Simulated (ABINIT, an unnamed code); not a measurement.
# RbCl (Fm-3m): zone-centre phonons

Wanted: the vibrations of RbCl (Fm-3m) at Γ, by two programs.

Method: DFT LDA, scalar-relativistic, plane waves, PseudoDojo norm-conserving pseudopotentials, in ABINIT 10.8.3.

The database entry behind the starting cell differs from later determinations by our own check (about 0.5 % short), so it need not match the best structure at ambient conditions.

## Step 1: The structure

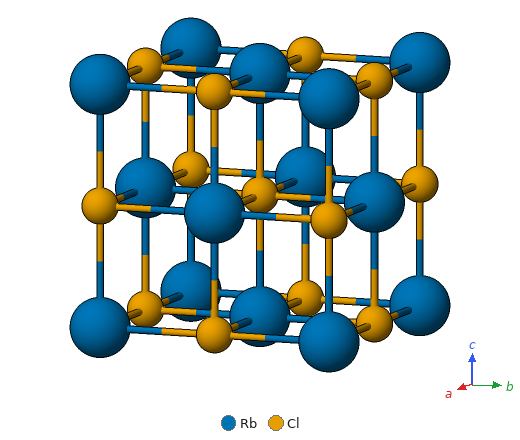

Start, viewed slightly off an axis; rubidium blue, chlorine orange. This picture shows the conventional cell, with its axes. Some periodic images of atoms are drawn too.

Structure file:

```cif
data_structure
_symmetry_space_group_name_H-M 'Fm-3m'
_symmetry_Int_Tables_number 225
_cell_length_a 6.3810
_cell_length_b 6.3810
_cell_length_c 6.3810
_cell_angle_alpha 90.000
_cell_angle_beta 90.000
_cell_angle_gamma 90.000
_cell_volume 259.82
loop_
_atom_site_label
_atom_site_type_symbol
_atom_site_symmetry_multiplicity
_atom_site_Wyckoff_symbol
_atom_site_fract_x
_atom_site_fract_y
_atom_site_fract_z
_atom_site_occupancy
Rb1 Rb 4 a 0.00000 0.00000 0.00000 1
Cl1 Cl 4 b 0.50000 0.00000 0.00000 1
```

## Step 2: Relaxing the cell and atoms

The harmonic expansion needs vanishing forces, and a free crystal bears no stress, so cell and atoms are brought to rest. Stress is more sensitive to the basis than forces are: the last 3 Ha under the cutoff are smoothed with ecutsm, and the cutoff is raised above that of the later runs.

The starting cell comes from a relaxation made beforehand in the unnamed code (LDA, PseudoDojo NC).

Input file relax.abi:

```
# relaxation
ionmov 2
optcell 2
dilatmx 1.08
ntime 40
tolmxf 1.0d-05
tolvrs 1.0d-14
prtwf 0
prtden 0
chksymtnons 0

# basis, mesh and filling
ecut 31.0
ecutsm 3.0
ngkpt 6 6 6
nshiftk 1
shiftk 0.0 0.0 0.0
istwfk *1
occopt 1
nband 8
nstep 100
diemac 9.0
prtebands 0
prtgsr 0
useylm 1

# cell and atoms
acell 3*1.0 Angstrom
rprim 
    0.0 3.190521038 3.190521038
    3.190521038 0.0 3.190521038
    3.190521038 3.190521038 0.0
ntypat 2
znucl 37 17
natom 2
typat 1 2
xred 
    0.0 0.0 0.0
    0.5 0.5 0.5
pp_dirpath "./pseudo"
pseudos "Rb.upf, Cl.upf"
```

The run is started by

```sh
$ OMP_NUM_THREADS=1 mpirun -n 2 abinit relax.abi > relax.log
```

Numbers of over 12 decimals in the logs are rounded to 6 here.

relax.abo, the main output file:

```text
[banners, grids, parts of the stress and lines that vanish by symmetry left out]
- input  file    -> relax.abi
- output file    -> relax.abo
- root for input  files -> relaxi
[...]
Symmetries : space group Fm -3 m (#225); Bravais cF (face-center cubic)
[...]
mpw =        4576          nfft =      110592          nkpt =          16
[...]
== DATASET  1 ==================================================================
[...]
cutoff_energies: {ecut:  31.0, pawecutdg:  -1.0, }
[...]
ETOT  1  -43.614058449643    -4.361E+01 1.753E-01 1.203E+02
 ETOT  2  -43.651499658744    -3.744E-02 5.131E-06 6.900E+00
 ETOT  3  -43.652522442136    -1.023E-03 8.943E-06 1.266E+00
 ETOT  4  -43.652620988378    -9.855E-05 2.449E-06 5.684E-02
 ETOT  5  -43.652626690985    -5.703E-06 9.751E-08 1.770E-03
[...]
At SCF step   12       vres2   =  1.31E-15 < tolvrs=  1.00E-14 =>converged.
[...]
sigma(1 1)=  1.06912892E-06  sigma(3 2)=  0.00000000E+00
  sigma(2 2)=  1.06912892E-06  sigma(3 1)=  0.00000000E+00
  sigma(3 3)=  1.06912892E-06  sigma(2 1)=  0.00000000E+00
[...]
convergence: {deltae: -4.832E-13, res2:  1.311E-15, residm:  1.724E-19, diffor: null, }
etotal    :  -4.36526268E+01
[...]
ETOT  1  -43.652626815977    -4.365E+01 5.149E-11 2.136E-04
[...]
At SCF step    8       vres2   =  3.51E-16 < tolvrs=  1.00E-14 =>converged.
[...]
sigma(1 1)=  9.98313803E-07  sigma(3 2)=  0.00000000E+00
  sigma(2 2)=  9.98313803E-07  sigma(3 1)=  0.00000000E+00
  sigma(3 3)=  9.98313803E-07  sigma(2 1)=  0.00000000E+00
[...]
convergence: {deltae: -2.203E-12, res2:  3.515E-16, residm:  1.835E-19, diffor: null, }
etotal    :  -4.36526268E+01
[...]
ETOT  1  -43.652623118448    -4.365E+01 1.966E-09 4.226E-02
[...]
ETOT  8  -43.652627130349    -3.887E-12 3.347E-17 6.997E-14
 ETOT  9  -43.652627130347     1.940E-12 3.567E-19 5.639E-15
 At SCF step    9       vres2   =  5.64E-15 < tolvrs=  1.00E-14 =>converged.
[...]
sigma(1 1)= -2.64400123E-09  sigma(3 2)=  0.00000000E+00
  sigma(2 2)= -2.64400122E-09  sigma(3 1)=  0.00000000E+00
  sigma(3 3)= -2.64400122E-09  sigma(2 1)=  0.00000000E+00
[...]
convergence: {deltae:  1.940E-12, res2:  5.639E-15, residm:  3.567E-19, diffor: null, }
etotal    :  -4.36526271E+01
[...]
At Broyd/MD step   3, gradients are converged :
[...]
sigma(1 1)= -2.64400123E-09  sigma(3 2)=  0.00000000E+00
  sigma(2 2)= -2.64400122E-09  sigma(3 1)=  0.00000000E+00
  sigma(3 3)= -2.64400122E-09  sigma(2 1)=  0.00000000E+00
[...]
- sigma(1 1)= -7.77892017E-05  sigma(3 2)=  0.00000000E+00
- sigma(2 2)= -7.77892016E-05  sigma(3 1)=  0.00000000E+00
- sigma(3 3)= -7.77892016E-05  sigma(2 1)=  0.00000000E+00
[...]
fcart     -0.0000000000E+00 -0.0000000000E+00 -0.0000000000E+00
           strten     -2.6440012259E-09 -2.6440012233E-09 -2.6440012215E-09
================================================================================

[key lines of the parts left out:]
pressure_GPa:   7.7789E-05
Total energy (etotal) [Ha]= -4.36526271303467E+01
```

It took 59 s on 2 MPI ranks of Intel Xeon at 2.70GHz, shared host.

Little changed from the start: no atom moved by 0.005 Å and no cell edge by 0.1 %.

This step gave:

| Item | Value |
| --- | --- |
| volume per atom | 32.43 Å³ |
| pressure | 7.78e-5 GPa |

## Step 3: Self-consistent run for the response

First-order wavefunctions inherit every error of the ground state, hence the very tight tolvrs. The mesh is shifted off Γ, since shifted meshes converge sums over the zone faster.

Input file gs.abi:

```
# ground state
tolvrs 1.0d-16
prtden 1
prtwf 1

# basis, mesh and filling
ecut 24.0
ngkpt 4 4 4
nshiftk 4
shiftk 
    0.5 0.5 0.5
    0.5 0.0 0.0
    0.0 0.5 0.0
    0.0 0.0 0.5
istwfk *1
occopt 1
nband 8
nstep 100
diemac 9.0
prtebands 0
prtgsr 0
useylm 1

# cell and atoms
acell 3*1.0 Angstrom
rprim 
    0.0 3.188978174 3.188978174
    3.188978174 0.0 3.188978174
    3.188978174 3.188978174 0.0
ntypat 2
znucl 37 17
natom 2
typat 1 2
xred 
    0.0 0.0 0.0
    0.5 0.5 0.5
pp_dirpath "./pseudo"
pseudos "Rb.upf, Cl.upf"
```

The run is started by

```sh
$ OMP_NUM_THREADS=1 mpirun -n 2 abinit gs.abi > gs.log
```

gs.abo, the main output file:

```text
[banners, grids, parts of the stress and lines that vanish by symmetry left out]
- input  file    -> gs.abi
- output file    -> gs.abo
- root for input  files -> gsi
[...]
Symmetries : space group Fm -3 m (#225); Bravais cF (face-center cubic)
[...]
mpw =        2481          nfft =       64000          nkpt =          10
[...]
== DATASET  1 ==================================================================
[...]
cutoff_energies: {ecut:  24.0, pawecutdg:  -1.0, }
[...]
ETOT  1  -43.627011129340    -4.363E+01 2.992E-02 8.343E+01
 ETOT  2  -43.650118005482    -2.311E-02 1.953E-06 8.583E+00
 ETOT  3  -43.652326462024    -2.208E-03 2.067E-05 6.492E-01
 ETOT  4  -43.652413997910    -8.754E-05 1.595E-06 5.134E-03
 ETOT  5  -43.652414900323    -9.024E-07 1.684E-08 4.243E-04
[...]
ETOT 12  -43.652414939859     5.684E-13 5.085E-21 4.150E-16
 ETOT 13  -43.652414939859    -6.608E-13 9.621E-22 6.521E-18
 At SCF step   13       vres2   =  6.52E-18 < tolvrs=  1.00E-16 =>converged.
[...]
sigma(1 1)=  3.37173904E-06  sigma(3 2)=  0.00000000E+00
  sigma(2 2)=  3.37173904E-06  sigma(3 1)=  0.00000000E+00
  sigma(3 3)=  3.37173904E-06  sigma(2 1)=  0.00000000E+00
[...]
convergence: {deltae: -6.608E-13, res2:  6.521E-18, residm:  9.621E-22, diffor: null, }
etotal    :  -4.36524149E+01
[...]
sigma(1 1)=  3.37173904E-06  sigma(3 2)=  0.00000000E+00
  sigma(2 2)=  3.37173904E-06  sigma(3 1)=  0.00000000E+00
  sigma(3 3)=  3.37173904E-06  sigma(2 1)=  0.00000000E+00
[...]
- sigma(1 1)=  9.91999874E-02  sigma(3 2)=  0.00000000E+00
- sigma(2 2)=  9.91999874E-02  sigma(3 1)=  0.00000000E+00
- sigma(3 3)=  9.91999874E-02  sigma(2 1)=  0.00000000E+00
[...]
fcart     -0.0000000000E+00 -0.0000000000E+00 -0.0000000000E+00
           strten      3.3717390380E-06  3.3717390380E-06  3.3717390380E-06
================================================================================

[key lines of the parts left out:]
pressure_GPa:  -9.9200E-02
```

The job ended after 12 s (2 MPI ranks).

Read from the output:

| Quantity | Value |
| --- | --- |
| pressure | -0.09920 GPa |

The cell stands at -0.099 GPa, close enough for phonons.

## Step 4: The gap at rest

Empty bands on the ground state's density check that the gap assumed so far is there in this cell.

Input file gap.abi:

```
# empty bands on the ground state's density
iscf -2
getden_filepath "gso_DEN"
tolwfr 1.0d-12
nbdbuf 2
prtwf 0

# basis, mesh and filling
ecut 24.0
ngkpt 6 6 6
nshiftk 1
shiftk 0.0 0.0 0.0
istwfk *1
occopt 1
nband 12
nstep 100
diemac 9.0
prtebands 0
prtgsr 0
useylm 1

# cell and atoms
acell 3*1.0 Angstrom
rprim 
    0.0 3.188978174 3.188978174
    3.188978174 0.0 3.188978174
    3.188978174 3.188978174 0.0
ntypat 2
znucl 37 17
natom 2
typat 1 2
xred 
    0.0 0.0 0.0
    0.5 0.5 0.5
pp_dirpath "./pseudo"
pseudos "Rb.upf, Cl.upf"
```

The run is started by

```sh
$ OMP_NUM_THREADS=1 mpirun -n 2 abinit gap.abi > gap.log
```

gap.abo, the main output file:

```text
[banners, grids, parts of the stress and lines that vanish by symmetry left out]
- input  file    -> gap.abi
- output file    -> gap.abo
- root for input  files -> gapi
[...]
Symmetries : space group Fm -3 m (#225); Bravais cF (face-center cubic)
[...]
mpw =        2485          nfft =       64000          nkpt =          16
[...]
== DATASET  1 ==================================================================
[...]
cutoff_energies: {ecut:  24.0, pawecutdg:  -1.0, }
[...]
-outvars: echo values of variables after computation
            acell      1.8897261259E+00  1.8897261259E+00  1.8897261259E+00 Bohr
================================================================================
```

Elapsed: 12 s, on 2 MPI ranks; 23 s of CPU time.

Read from the output:

| Item | Value |
| --- | --- |
| gap on the k-mesh | 4.847 eV |

In this cell the gap on the mesh is 4.8 eV, direct, so fixed occupations hold.

## Step 5: Zone-centre response

The derivative of the wavefunctions by k comes first, since the response to a field is built on it; then the field and the displacements that symmetry doesn't supply are solved at q = 0.

It reads the wavefunctions written in step 3.

Input file dfpt_gamma.abi:

```
ndtset 2

# common to the responses
getwfk_filepath "gso_WFK"
kptopt 2
nqpt 1
qpt 0.0 0.0 0.0
asr 0
chneut 0

# d/dk
rfelfd1 2
rfdir1 1 1 1
iscf1 -3
tolwfr1 1.0d-20

# displacements, field
rfphon2 1
rfatpol2 1 2
rfdir2 1 1 1
rfelfd2 3
getddk2 1
tolvrs2 1.0d-10
prtwf2 0

# basis, mesh and filling
ecut 24.0
ngkpt 4 4 4
nshiftk 4
shiftk 
    0.5 0.5 0.5
    0.5 0.0 0.0
    0.0 0.5 0.0
    0.0 0.0 0.5
istwfk *1
occopt 1
nband 8
nstep 100
diemac 9.0
prtebands 0
prtgsr 0
useylm 1

# cell and atoms
acell 3*1.0 Angstrom
rprim 
    0.0 3.188978174 3.188978174
    3.188978174 0.0 3.188978174
    3.188978174 3.188978174 0.0
ntypat 2
znucl 37 17
natom 2
typat 1 2
xred 
    0.0 0.0 0.0
    0.5 0.5 0.5
pp_dirpath "./pseudo"
pseudos "Rb.upf, Cl.upf"
```

The run is started by

```sh
$ OMP_NUM_THREADS=1 mpirun -n 2 abinit dfpt_gamma.abi > dfpt_gamma.log
```

dfpt_gamma.abo, the main output file:

```text
[banners, grids, parts of the stress and lines that vanish by symmetry left out]
- input  file    -> dfpt_gamma.abi
- output file    -> dfpt_gamma.abo
- root for input  files -> dfpt_gammai
[...]
DATASET    1 : space group Fm -3 m (#225); Bravais cF (face-center cubic)
[...]
nfft =       64000          nkpt =         128
[...]
DATASET    2 : space group Fm -3 m (#225); Bravais cF (face-center cubic)
[...]
nfft =       64000          nkpt =         128
[...]
== DATASET  1 ==================================================================
[...]
cutoff_energies: {ecut:  24.0, pawecutdg:  -1.0, }
[...]
- 17.00000   7.00000  180309                  znucl, zion, pspdat
[...]
Perturbation : derivative vs k along direction   1
[...]
-ETOT  1  -12.669013029044     -1.267E+01 1.450E-01 0.000E+00
 ETOT  2  -12.703306854702     -3.429E-02 8.120E-04 0.000E+00
 ETOT  3  -12.703604922002     -2.981E-04 1.366E-05 0.000E+00
 ETOT  4  -12.703608020132     -3.098E-06 1.064E-07 0.000E+00
 ETOT  5  -12.703608054653     -3.452E-08 2.200E-09 0.000E+00
[...]
At SCF step   12   max residual=  9.96E-21 < tolwfr=  1.00E-20 =>converged.
[...]
Perturbation : derivative vs k along direction   2
[...]
-ETOT  1  -12.669013028843     -1.267E+01 1.450E-01 0.000E+00
[...]
At SCF step   12   max residual=  9.96E-21 < tolwfr=  1.00E-20 =>converged.
[...]
Perturbation : derivative vs k along direction   3
[...]
-ETOT  1  -12.669013028643     -1.267E+01 1.450E-01 0.000E+00
[...]
At SCF step   12   max residual=  9.96E-21 < tolwfr=  1.00E-20 =>converged.
[...]
1        1       1.3135408934   -0.0000000000
     1        2       0.6567704467    0.0000000000
     1        3       0.6567704467   -0.0000000000
     2        1       0.6567704467    0.0000000000
     2        2       1.3135408934   -0.0000000000
     2        3       0.6567704467   -0.0000000000
     3        1       0.6567704467   -0.0000000000
     3        2       0.6567704467   -0.0000000000
     3        3       1.3135408934   -0.0000000000
[...]
== DATASET  2 ==================================================================
[...]
cutoff_energies: {ecut:  24.0, pawecutdg:  -1.0, }
[...]
Perturbation : displacement of atom   1   along direction   1
[...]
-ETOT  1   1.832821     -1.383E+03 5.352E+00 7.006E+01
[...]
At SCF step   10       vres2   =  1.66E-13 < tolvrs=  1.00E-10 =>converged.
[...]
Perturbation : displacement of atom   2   along direction   1
[...]
-ETOT  1   2.010788     -8.890E+02 3.369E+00 9.295E+02
[...]
At SCF step   10       vres2   =  1.97E-11 < tolvrs=  1.00E-10 =>converged.
[...]
Perturbation : homogeneous electric field along direction   1
[...]
-ETOT  1  -36.061768566821     -3.606E+01 9.767E-01 1.599E+04
[...]
ETOT 10  -43.114810867495     -7.340E-12 1.085E-13 1.034E-09
 ETOT 11  -43.114810867495     -4.974E-13 6.311E-15 2.838E-11
 At SCF step   11       vres2   =  2.84E-11 < tolvrs=  1.00E-10 =>converged.
[...]
Dielectric tensor, in cartesian coordinates,
[...]
1    4   1    4         2.5182208013        -0.0000000000
   1    4   2    4        -0.0000000000        -0.0000000000
   1    4   3    4        -0.0000000000        -0.0000000000
   2    4   1    4        -0.0000000000        -0.0000000000
   2    4   2    4         2.5182208013        -0.0000000000
   2    4   3    4        -0.0000000000        -0.0000000000
   3    4   1    4        -0.0000000000        -0.0000000000
   3    4   2    4        -0.0000000000        -0.0000000000
   3    4   3    4         2.5182208013        -0.0000000000
  Effective charges, in cartesian coordinates,
[...]
1    1   1    4         1.1584018726         0.0000000000
   2    1   1    4        -0.0000000000         0.0000000000
   3    1   1    4         0.0000000000         0.0000000000
   1    2   1    4        -1.1574495640         0.0000000000
   2    2   1    4        -0.0000000000         0.0000000000
[...]
Effective charges, in cartesian coordinates,
[...]
2    4   1    2         0.0000000000         0.0000000000
   3    4   1    2         0.0000000000         0.0000000000
   1    4   2    2        -0.0000000000         0.0000000000
   2    4   2    2        -1.1574497656         0.0000000000
   3    4   2    2        -0.0000000000         0.0000000000
   1    4   3    2         0.0000000000         0.0000000000
   2    4   3    2         0.0000000000         0.0000000000
   3    4   3    2        -1.1574497656         0.0000000000
  Phonon wavevector (reduced coordinates) :  0.00000  0.00000  0.00000
 Phonon energies in Hartree :
[...]
Phonon frequencies in cm-1    :
-  4.098245E-01  4.098246E-01  4.098249E-01  1.319182E+02  1.319182E+02
-  1.319182E+02
  Phonon at Gamma, with non-analyticity in the
[...]
Phonon energies in Hartree :
[...]
Phonon frequencies in cm-1    :
-  4.098245E-01  4.098246E-01  4.113524E-01  1.319182E+02  1.319182E+02
-  1.830751E+02
  Phonon at Gamma, with non-analyticity in the
[...]
Phonon energies in Hartree :
[...]
Phonon frequencies in cm-1    :
-  4.098245E-01  4.098249E-01  4.113521E-01  1.319182E+02  1.319182E+02
-  1.830751E+02
  Phonon at Gamma, with non-analyticity in the
[...]
Phonon energies in Hartree :
[...]
Phonon frequencies in cm-1    :
-  4.098246E-01  4.098249E-01  4.113519E-01  1.319182E+02  1.319182E+02
-  1.830751E+02
[...]
fcart2     0.0000000000E+00  0.0000000000E+00  0.0000000000E+00
           strten2     0.0000000000E+00  0.0000000000E+00  0.0000000000E+00
================================================================================
```

Wall time 4.5 min (2 MPI ranks).

This step gave:

```
miss of the charge sum rule                                       : 9.52e-4 e
largest acoustic frequency at the zone centre before the sum rule : 0.41 cm⁻¹
highest optical zone-centre mode (no LO-TO term)                  : 131.9 cm⁻¹
lowest optical zone-centre mode                                   : 131.9 cm⁻¹
mean high-frequency dielectric constant                           : 2.518
largest Born charge in size (third of the trace)                  : 1.158 e
```

Born charge (rows field, columns displacement), before the sum rule (e), principal values of the symmetric part by kind of site:

```csv
atom,atoms with these values,low,middle,high,mean
Rb1,1,1.16,1.16,1.16,1.16
Cl2,1,-1.16,-1.16,-1.16,-1.16
```

In full for Cl2:

```
-1.16  0.00  0.00
 0.00 -1.16  0.00
 0.00  0.00 -1.16
```

High-frequency dielectric tensor:

```
2.52 0.00 0.00
0.00 2.52 0.00
0.00 0.00 2.52
```

The acoustic modes at Γ come out as far as 0.4 cm⁻¹ from zero, where they should vanish, a small numerical error; the Born charges miss their sum rule by 9.5e-4 e, which is good.

[end of part 1 of 2]

[Host names and launcher messages were left out of these logs when they were recorded.]

[Logs are printed without paths, hosts, clocks, repeated set-up lines and the standing remarks that a program may print on its own settings, such as how far it seeks lower states.]

[Hosts, paths, dates, database ids (printed as entryN), source tags and the programs' standing remarks are cut or masked in the printed files.]
